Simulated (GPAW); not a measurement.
# Li2S (P6_3/mmc): the S K absorption edge, part 2 of 3

Aim: the near-edge shape at the S K edge of Li2S (P6_3/mmc), and what the core hole does to it.

GPAW 26.7.0; X-ray absorption from dipole matrix elements to empty bands, plane-wave PAW LDA.

So far. Step 2 (The field without a hole): The mesh shows a gap of 3.09 eV, so the hole is first treated in a charged cell, without the excited electron. Step 3 (Spectrum without a core hole, S atom 1): Main maxima below 24 eV (height): 1.3 eV (0.67), 5.0 eV (2.41), 10.7 eV (1.09) and 13.7 eV (1.04). A K edge sees empty p states on the absorber.

### Step 5. Spectrum with FCH, S atom 1

The holes are 6.8 Å apart. In GPAW the data set carries the hole's charge, so charge=0 means a charged cell and charge=-1 a neutral one. The excited electron is left out and a uniform background balances the charge. After the field has converged, empty bands are computed with the density fixed and the dipole matrix elements are summed.

The input, xas.py:

```python
import numpy as np
from ase import Atoms
from ase.parallel import parprint, paropen
from gpaw import GPAW, PW, FermiDirac, Mixer, MixerDif, setup_paths
from gpaw.test import gen
setup_paths.insert(0, '.')
gen('S', name='fch1s', xcname='LDA', corehole=(1, 0, 1), write_xml=True)
from gpaw.mpi import world
world.barrier()

atoms = Atoms('S6Li12',
    cell=[[0, 6.80576801, 0],
     [-5.89396799, 3.40288401, 0],
     [0, 0, 7.107135]],
    scaled_positions=[[0.33333333, 0.66666667, 0.75],
     [0.66666667, 0, 0.75],
     [0, 0.33333333, 0.75],
     [0.33333333, 0, 0.25],
     [0.66666667, 0.33333333, 0.25],
     [0, 0.66666667, 0.25],
     [0.33333333, 0, 0.592125],
     [0.66666667, 0.33333333, 0.592125],
     [0, 0.66666667, 0.592125],
     [0.33333333, 0, 0.907875],
     [0.66666667, 0.33333333, 0.907875],
     [0, 0.66666667, 0.907875],
     [0.33333333, 0.66666667, 0.407875],
     [0.66666667, 0, 0.407875],
     [0, 0.33333333, 0.407875],
     [0.33333333, 0.66666667, 0.092125],
     [0.66666667, 0, 0.092125],
     [0, 0.33333333, 0.092125]],
    pbc=True)
atoms.calc = calc = GPAW(legacy_gpaw=True, mode=PW(500, force_complex_dtype=True), xc='LDA', setups={0: 'fch1s'},
    kpts={'size': (3, 3, 3), 'gamma': True}, occupations=FermiDirac(0.02),
    charge=0, mixer=Mixer(0.1, 5, 50), maxiter=150,
    convergence={'density': 0.0001, 'eigenstates': 1e-6}, txt='scf.txt')
energy = atoms.get_potential_energy() + calc.get_reference_energy()
ef = calc.get_fermi_level()
out = dict(energy=energy, fermi=ef, forces=atoms.get_forces().tolist())
parprint(f'all-electron energy {energy:.4f} eV, Fermi level {ef:.4f} eV')
ev = np.array([[calc.get_eigenvalues(k, s) for k in range(len(calc.get_ibz_k_points()))] for s in range(calc.get_number_of_spins())])
out['homo'], out['lumo'], out['counts'] = ev[ev < ef].max(), ev[ev > ef].min(), sorted(set((ev < ef).sum((0, 2)).tolist()))
out['filled'] = (ev[:, 0] < ef).sum(1).tolist()

from ase.units import Ha
from gpaw.xas import dipole_matrix_elements
nb = int(calc.get_number_of_electrons() / 2) + 172
top, nb = nb, nb + 8 + nb // 12
nscf = calc.fixed_density(kpts={'size': (4, 4, 3), 'gamma': True}, nbands=nb,
    convergence={'bands': top, 'eigenstates': 5e-3}, maxiter=60, txt='nscf.txt')
cell = atoms.cell.array
ops = [cell.T @ U.T @ np.linalg.inv(cell.T) for U in nscf.wfs.kd.symmetry.op_scc]
filled = [24]  # bands filled in the ground state, by spin
E = np.arange(-6, 34, 0.1)
fwhm = np.interp(E, [4, 25], [0.9, 3.5])
Y, X, zero, highest = 0, 0, 1e9, 1e9
for spin in range(nscf.get_number_of_spins()):
    wfs = nscf.wfs
    mine = wfs.bd.get_slice()  # this rank's bands
    A = dipole_matrix_elements(wfs.setups[0])
    eps = np.zeros((wfs.kd.nibzkpts, nb))
    d = np.zeros((3, A.shape[1], wfs.kd.nibzkpts, nb), complex)
    for kpt in wfs.kpt_u:
        if kpt.s == spin and 0 in kpt.P_ani:
            eps[kpt.k, mine] = kpt.eps_n * Ha
            d[:, :, kpt.k, mine] = (kpt.weight * wfs.nspins / 2) ** 0.5 * np.inner(A, kpt.P_ani[0])
    world.sum(eps)
    world.sum(d)
    T = np.einsum('amkn,bmkn->abkn', d, d.conj()).real
    T = sum(np.einsum('ai,ijkn,bj->abkn', R, T, R) for R in ops) / len(ops)
    empty = np.ones_like(eps, bool) & (np.arange(nb) >= filled[spin])
    zero, highest = min(zero, eps[empty].min()), min(highest, eps[:, top - 1].min())
    lines = [(eps, T, empty)] if spin == 0 else lines + [(eps, T, empty)]
for eps, T, empty in lines:
    f = np.einsum('aakn->akn', T).reshape(3, -1)
    x = eps.ravel() - zero
    w = np.interp(x, E, fwhm) / 2.35482
    g = np.exp(-0.5 * ((E[:, None] - x) / w) ** 2) / (w * (2 * np.pi) ** 0.5)
    Y = Y + (f * empty.ravel()) @ g.T
    X = X + (f * ~empty.ravel()) @ g.T
out.update(E=E.round(2).tolist(), xas=Y.tolist(), xes=X.tolist(), zero=zero, valid=highest - zero, nk=len(eps), nb=nb)
for i in range(0, len(E), 10):
    parprint(f'{E[i]:7.2f}', *(f'{v:10.3e}' for v in Y[:, i]))
import json
with paropen('out.json', 'w') as f:
    json.dump(out, f)
```

Launch:

```sh
OMP_NUM_THREADS=1 mpirun -n 4 gpaw python xas.py
```

Numbers of over 12 decimals in the logs are rounded to 6 here.

What it wrote:

```text
Input parameters:
  convergence: {density: 0.0001,
                eigenstates: 1e-06}
  kpts: {gamma: True,
         size: (3, 3, 3)}
  maxiter: 150
  mixer: {backend: pulay,
          beta: 0.1,
          method: separate,
          nmaxold: 5,
          weight: 50}
  mode: {ecut: 500.0,
         force_complex_dtype: True,
         name: pw}
  occupations: {fixmagmom: False,
                name: fermi-dirac,
                width: 0.02}
  setups: {0: fch1s}

Initialize ...

[... PAW data sets ...]

Reference energy: -64857.779342  # eV

Spin-paired calculation

[... convergence settings ...]
Symmetries present (total): 1
  [... symmetry matrices ...]

27 k-points: 3 x 3 x 3 Monkhorst-Pack grid
14 k-points in the irreducible part of the Brillouin zone
       k-points in crystal coordinates                weights
   0:     0.00000000    0.00000000    0.00000000          1/27
   1:     0.00000000    0.00000000    0.33333333          2/27
   2:     0.00000000    0.33333333   -0.33333333          2/27
   3:     0.00000000    0.33333333    0.00000000          2/27
   4:     0.00000000    0.33333333    0.33333333          2/27
   5:     0.33333333   -0.33333333   -0.33333333          2/27
   6:     0.33333333   -0.33333333    0.00000000          2/27
   7:     0.33333333   -0.33333333    0.33333333          2/27
   8:     0.33333333    0.00000000   -0.33333333          2/27
   9:     0.33333333    0.00000000    0.00000000          2/27
          ...
  13:     0.33333333    0.33333333    0.33333333          2/27

Wave functions: Plane wave expansion
  Cutoff energy: 500.000 eV
  Number of coefficients (min, max): 7225, 7262
  Pulay-stress correction: 0.000000 eV/Ang^3 (de/decut=0.000000)
  Using FFTW library
  Wavefunction extrapolation:
    Improved wavefunction reuse through dual PAW basis

Occupation numbers: Fermi-Dirac:
  width: 0.0200  # eV

Eigensolver
   Davidson(niter=2)

Densities:
  Coarse grid: 36*36*40 grid
  Fine grid: 72*72*80 grid
  Total Charge: 1.000000

Density mixing:
  Method: separate
  Backend: pulay
  Linear mixing parameter: 0.1
  old densities: 5
  Width of damping distribution: 1.1
  Damping of long wavelength oscillations: 50

[... Hamiltonian set-up ...]
Number of atoms: 18
Number of atomic orbitals: 72
Number of bands in calculation: 33
Number of valence electrons: 48
Bands to converge: occupied

... initialized

Initializing position-dependent things.

Density initialized from atomic densities
Creating initial wave functions:
  33 bands from LCAO basis set

              Li

        Li    Li Li

        Li  S    Li
         Li   S   Li

        SLi Li   SLi

            Li

Atomic positions and initial magnetic moments

Positions:
   0 S     -3.929312    4.537179    5.330351    ( 0.0000,  0.0000,  0.0000)
   1 S      0.000000    4.537179    5.330351    ( 0.0000,  0.0000,  0.0000)
   2 S     -1.964656    1.134295    5.330351    ( 0.0000,  0.0000,  0.0000)
   3 S      0.000000    2.268589    1.776784    ( 0.0000,  0.0000,  0.0000)
   4 S     -1.964656    5.671473    1.776784    ( 0.0000,  0.0000,  0.0000)
   5 S     -3.929312    2.268589    1.776784    ( 0.0000,  0.0000,  0.0000)
   6 Li     0.000000    2.268589    4.208312    ( 0.0000,  0.0000,  0.0000)
[...]
15 Li    -3.929312    4.537179    0.654745    ( 0.0000,  0.0000,  0.0000)
  16 Li     0.000000    4.537179    0.654745    ( 0.0000,  0.0000,  0.0000)
  17 Li    -1.964656    1.134295    0.654745    ( 0.0000,  0.0000,  0.0000)

Unit cell:
           periodic     x           y           z      points  spacing
  1. axis:    yes    0.000000    6.805768    0.000000    36     0.1637
  2. axis:    yes   -5.893968    3.402884    0.000000    36     0.1637
  3. axis:    yes    0.000000    0.000000    7.107135    40     0.1777

  Lengths:   6.805768   6.805768   7.107135
  Angles:   90.000000  90.000000  60.000000

Effective grid spacing dv^(1/3) = 0.1765

iter:   1   -90.182322
iter:   2   -89.764953   -1.81  -0.93
iter:   3   -88.945795   -1.72  -0.98
iter:   4   -88.906801   -3.26  -1.29
iter:   5   -88.888613   -2.59  -1.35
iter:   6   -88.882217   -3.64  -2.15
iter:   7   -88.882846c  -3.58  -2.28
iter:   8   -88.880655c  -4.39  -2.51
iter:   9   -88.880570c  -4.38  -2.72
iter:  10   -88.880407c  -5.30  -3.01
iter:  11   -88.880405c  -6.37c -3.45
iter:  12   -88.880403c  -6.40c -3.53
iter:  13   -88.880402c  -6.41c -3.66
iter:  14   -88.880399c  -7.25c -3.95
iter:  15   -88.880399c  -7.91c -4.27c

Converged after 15 iterations.

Dipole moment: (-0.423851, -0.244711, 1.002162) |e|*Ang

Energy contributions relative to reference atoms: (reference = -64857.779342)

Kinetic:        +68.553895
Potential:      -80.890162
External:        +0.000000
XC:             -76.413810
Entropy (-ST):   -0.000000
Local:           -0.130323
SIC:             +0.000000
--------------------------
Free energy:    -88.880399
Extrapolated:   -88.880399

Showing only first 2 kpts
 Kpt  Band  Eigenvalues  Occupancy
  0    22      1.71672    2.00000
  0    23      1.71672    2.00000
  0    24      4.50871    0.00000
  0    25      4.50871    0.00000

  1    22      1.67781    2.00000
  1    23      1.67781    2.00000
  1    24      5.30818    0.00000
[...]
Fermi level: 2.96008

Gap: 2.792 eV
Transition (v -> c):
  (s=0, k=0, n=23, [0.00, 0.00, 0.00]) -> (s=0, k=0, n=24, [0.00, 0.00, 0.00])
No difference between direct/indirect transitions

Forces in eV/Ang:
  0 S     0.00000    0.00000    0.00000
  1 S     0.00000   -0.00000   -0.00000
  2 S    -0.00000    0.00000    0.00000
  3 S     0.18292   -0.10561   -0.00000
  4 S    -0.18292   -0.10561    0.00000
  5 S     0.00000    0.21122   -0.00000
  6 Li   -0.40371    0.23308   -0.35400
[...]
15 Li    0.00000    0.00000    0.61421
 16 Li   -0.00000   -0.00000    0.13608
 17 Li   -0.00000    0.00000    0.13608
Scalar-relativistic atomic LDA calculation for S (Sulfur, Z=16)
Core hole in 1s state (1s occupation: 1.0)
450 radial gridpoints.
|------------------------------------------------|
|------------------------------------------------|
[... the atom generator's iteration count ...]

Energy contributions:
-------------------------
Kinetic:     +307.027779
XC:           -20.036781
Potential:   -593.463960
-------------------------
Total:       -306.472962

state      eigenvalue         ekin         rmax
-----------------------------------------------
1s^1.0 :   -94.587655   125.271961        0.063
2s^2.0 :    -9.346963    20.537295        0.374
2p^6.0 :    -7.528664    20.376522        0.303
3s^2.0 :    -1.141348     3.532854        1.290
3p^4.0 :    -0.722112     2.839097        1.384
-----------------------------------------------
(units: Bohr and Hartree)

Generating PAW setup
Kinetic energy of the core from tauc = 289.375410
Cutoffs:
rc(s)=1.840
rc(p)=1.850
rc(d)=1.700
rc(vbar)=1.720
rc(comp)=1.430
rc(nct)=1.850

Kinetic energy of the core states: 288.605682
Charge: 1.0
Core electrons: 9.0
Valence electrons: 6.0
Pseudo-core charge: 0.024693
Shape function alpha=4.890
Pseudo-electron charge 6.344591
state    eigenvalue         norm
--------------------------------
3s(2) :    -1.141348     1.235204
*s    :    -0.141348
3p(4) :    -0.722112     0.962372
*p    :     0.277888
*d    :     0.000000
--------------------------------

Diagonalizing with gridspacing h=0.050

state   all-electron     PAW
-------------------------------
3s:      -1.141348    -1.142157
3p:      -0.722112    -0.722797
*d:                   -0.153507
*f:                   -0.016109
-------------------------------
all-electron energy -64946.6597 eV, Fermi level 2.9601 eV
[...]
31.00  2.624e-06  2.624e-06  2.465e-06
  32.00  2.429e-06  2.429e-06  2.416e-06
  33.00  2.242e-06  2.240e-06  2.393e-06
```

It took 2.4 min on 4 MPI ranks of Intel Xeon Platinum 8488C (Sapphire Rapids), shared host; peak memory 0.63 GiB; 9.5 min of CPU time.

The S K spectrum, S atom 1, full core hole (charged cell) (energy from the lowest empty level; intensity scaled to a mean of 1 over the first 20 eV; polarised curves are means over the symmetry-equivalent atoms):

```csv
E (eV),isotropic,ε ⊥ c,ε ∥ c
-2.0,0.00,0.00,0.00
-0.5,0.00,0.00,0.00
1.0,0.74,0.54,1.14
2.5,1.05,1.12,0.90
4.0,2.70,2.56,2.97
5.5,1.26,1.38,1.02
7.0,0.83,0.89,0.70
8.5,0.71,0.70,0.74
10.0,0.96,0.65,1.56
11.5,0.87,0.82,0.97
13.0,0.95,0.95,0.94
14.5,0.81,0.82,0.78
16.0,0.60,0.60,0.60
17.5,0.64,0.66,0.61
19.0,0.72,0.74,0.67
20.5,0.70,0.74,0.61
22.0,0.73,0.78,0.63
23.5,0.79,0.83,0.71
25.0,0.87,0.89,0.83
26.5,0.92,0.95,0.87
28.0,0.94,0.98,0.87
29.5,0.97,1.00,0.89
```

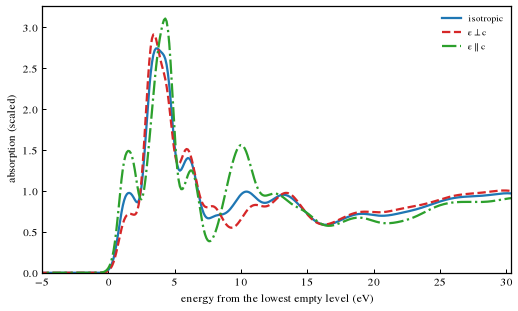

The S K edge, S atom 1, full core hole (charged cell): main maxima at 3.7, 6.0 and 10.4 eV.

Main maxima below 24 eV (height): 1.6 eV (0.98), 3.7 eV (2.74), 6.0 eV (1.40), 10.4 eV (0.99) and 13.2 eV (0.95). 

The hole costs E(hole) − E(ground) = 2470.34 eV, and the lowest empty level of the hole cell on the spectrum's mesh lies at 4.51 eV, which puts the zero at 2474.85 eV. One term is added: -16.82 eV, since the hole is spin-paired here and a spin-polarised one costs that much less in the free atom (computed apart). The photon energy is then 2458.03 eV. The functional and the charged cell's background leave an error in such absolute values: in the free atom LDA prices this hole 9.1 eV below PBE (computed apart), and PBE is itself good to a few eV.

### Step 6. Excitation energy, S atom 1

With the excited electron kept in the cell the system stays neutral, and the energy difference is an excitation energy by itself. In a small cell that electron takes up a good share of the lowest empty band, or all of one, which shifts the value from the true onset.

Changed against the first core-hole run: core hole to XCH, with the smearing that suits a partly filled band.

The input, scf.py:

```python
import numpy as np
from ase import Atoms
from ase.parallel import parprint, paropen
from gpaw import GPAW, PW, FermiDirac, Mixer, MixerDif, setup_paths
from gpaw.test import gen
setup_paths.insert(0, '.')
gen('S', name='fch1s', xcname='LDA', corehole=(1, 0, 1), write_xml=True)
from gpaw.mpi import world
world.barrier()

atoms = Atoms('S6Li12',
    cell=[[0, 6.80576801, 0],
     [-5.89396799, 3.40288401, 0],
     [0, 0, 7.107135]],
    scaled_positions=[[0.33333333, 0.66666667, 0.75],
     [0.66666667, 0, 0.75],
     [0, 0.33333333, 0.75],
     [0.33333333, 0, 0.25],
     [0.66666667, 0.33333333, 0.25],
     [0, 0.66666667, 0.25],
     [0.33333333, 0, 0.592125],
     [0.66666667, 0.33333333, 0.592125],
     [0, 0.66666667, 0.592125],
     [0.33333333, 0, 0.907875],
     [0.66666667, 0.33333333, 0.907875],
     [0, 0.66666667, 0.907875],
     [0.33333333, 0.66666667, 0.407875],
     [0.66666667, 0, 0.407875],
     [0, 0.33333333, 0.407875],
     [0.33333333, 0.66666667, 0.092125],
     [0.66666667, 0, 0.092125],
     [0, 0.33333333, 0.092125]],
    pbc=True)
atoms.calc = calc = GPAW(legacy_gpaw=True, mode=PW(500, force_complex_dtype=True), xc='LDA', setups={0: 'fch1s'},
    kpts={'size': (3, 3, 3), 'gamma': True}, occupations=FermiDirac(0.04),
    charge=-1, mixer=Mixer(0.1, 5, 50), maxiter=150,
    convergence={'density': 0.0001, 'eigenstates': 1e-6}, txt='scf.txt')
energy = atoms.get_potential_energy() + calc.get_reference_energy()
ef = calc.get_fermi_level()
out = dict(energy=energy, fermi=ef, forces=atoms.get_forces().tolist())
parprint(f'all-electron energy {energy:.4f} eV, Fermi level {ef:.4f} eV')
ev = np.array([[calc.get_eigenvalues(k, s) for k in range(len(calc.get_ibz_k_points()))] for s in range(calc.get_number_of_spins())])
out['homo'], out['lumo'], out['counts'] = ev[ev < ef].max(), ev[ev > ef].min(), sorted(set((ev < ef).sum((0, 2)).tolist()))
out['filled'] = (ev[:, 0] < ef).sum(1).tolist()
import json
with paropen('out.json', 'w') as f:
    json.dump(out, f)
```

Launch:

```sh
OMP_NUM_THREADS=1 mpirun -n 4 gpaw python scf.py
```

What it wrote:

```text
Input parameters:
  charge: -1
  convergence: {density: 0.0001,
                eigenstates: 1e-06}
  kpts: {gamma: True,
         size: (3, 3, 3)}
  maxiter: 150
  mixer: {backend: pulay,
          beta: 0.1,
          method: separate,
          nmaxold: 5,
          weight: 50}
  mode: {ecut: 500.0,
         force_complex_dtype: True,
         name: pw}
  occupations: {fixmagmom: False,
[...]
--------------------------------
3s(2) :    -1.141348     1.235204
*s    :    -0.141348
3p(4) :    -0.722112     0.962372
*p    :     0.277888
*d    :     0.000000
--------------------------------

Diagonalizing with gridspacing h=0.050

state   all-electron     PAW
-------------------------------
3s:      -1.141348    -1.142157
3p:      -0.722112    -0.722797
*d:                   -0.153507
*f:                   -0.016109
-------------------------------
all-electron energy -64941.7544 eV, Fermi level 5.0257 eV
[key lines of the parts left out:]
Converged after 18 iterations.
Dipole moment: (-0.322944, -0.186452, 0.807773) |e|*Ang
Free energy:    -83.994129
Fermi level: 5.02567
```

Run time: 26 s. Hardware: 4 MPI ranks; peak memory 0.32 GiB.

The total-energy difference is 2475.24 eV. With the free-atom term of -16.82 eV for this edge, the photon energy is 2458.42 eV.

### Step 7. Reference energy of the cell

The cell and mesh change for the next run, so it gets a reference energy of its own.

The input, scf.py:

```python
import numpy as np
from ase import Atoms
from ase.parallel import parprint, paropen
from gpaw import GPAW, PW, FermiDirac, Mixer, MixerDif, setup_paths
from gpaw.test import gen
setup_paths.insert(0, '.')
gen('S', name='nch1s', xcname='LDA', corehole=(1, 0, 0), write_xml=True)
from gpaw.mpi import world
world.barrier()

atoms = Atoms('S2Li4',
    cell=[[1.964656, -3.40288401, 0],
     [-1.964656, -3.40288401, 0],
     [0, 0, -7.107135]],
    scaled_positions=[[0.33333333, 0.33333333, 0.25],
     [0.66666667, 0.66666667, 0.75],
     [0.66666667, 0.66666667, 0.407875],
     [0.66666667, 0.66666667, 0.092125],
     [0.33333333, 0.33333333, 0.592125],
     [0.33333333, 0.33333333, 0.907875]],
    pbc=True)
atoms.calc = calc = GPAW(legacy_gpaw=True, mode=PW(500, force_complex_dtype=True), xc='LDA', setups={0: 'nch1s'},
    kpts={'size': (5, 5, 3), 'gamma': True}, occupations=FermiDirac(0.02),
    charge=0, mixer=Mixer(0.1, 5, 50), maxiter=150,
    convergence={'density': 0.0001, 'eigenstates': 1e-6}, txt='scf.txt')
energy = atoms.get_potential_energy() + calc.get_reference_energy()
ef = calc.get_fermi_level()
out = dict(energy=energy, fermi=ef, forces=atoms.get_forces().tolist())
parprint(f'all-electron energy {energy:.4f} eV, Fermi level {ef:.4f} eV')
ev = np.array([[calc.get_eigenvalues(k, s) for k in range(len(calc.get_ibz_k_points()))] for s in range(calc.get_number_of_spins())])
out['homo'], out['lumo'], out['counts'] = ev[ev < ef].max(), ev[ev > ef].min(), sorted(set((ev < ef).sum((0, 2)).tolist()))
out['filled'] = (ev[:, 0] < ef).sum(1).tolist()
import json
with paropen('out.json', 'w') as f:
    json.dump(out, f)
```

What it wrote:

```text
Input parameters:
  convergence: {density: 0.0001,
                eigenstates: 1e-06}
  kpts: {gamma: True,
         size: (5, 5, 3)}
  maxiter: 150
  mixer: {backend: pulay,
          beta: 0.1,
          method: separate,
          nmaxold: 5,
          weight: 50}
  mode: {ecut: 500.0,
         force_complex_dtype: True,
         name: pw}
  occupations: {fixmagmom: False,
                name: fermi-dirac,
[...]
--------------------------------
3s(2) :    -0.634959     1.191395
*s    :     0.365041
3p(4) :    -0.261139     0.997058
*p    :     0.738861
*d    :     0.000000
--------------------------------

Diagonalizing with gridspacing h=0.050

state   all-electron     PAW
-------------------------------
3s:      -0.634959    -0.635587
3p:      -0.261139    -0.261554
*d:                    0.043150
*f:                    0.074695
-------------------------------
all-electron energy -22472.3305 eV, Fermi level 2.7871 eV
[key lines of the parts left out:]
Converged after 12 iterations.
Dipole moment: (0.000000, -0.000000, 0.000000) |e|*Ang
Free energy:    -24.727473
Fermi level: 2.78712
```

Elapsed: 6.1 s, on 4 MPI ranks; peak memory 0.2 GiB.

(Part 2 of 3 ends here.)

[Banner, clock and machine lines of the logs are left out without a mark of their own.]

[Logs are printed without paths, hosts, clocks, repeated set-up lines and the standing remarks that a program may print on its own settings, such as how far it seeks lower states.]

[Hosts, paths, dates, database ids (printed as entryN), source tags and the programs' standing remarks are cut or masked in the printed files.]

[Lists of maxima count a maximum above −3 eV only where it reaches 4 % of the highest in the window and stands out from its surroundings by 2 % of it (1.5 % where it reaches 55 %); shoulders and weaker maxima are passed over, and of the rest the first, up to two pre-edge ones and the few strongest are named.]
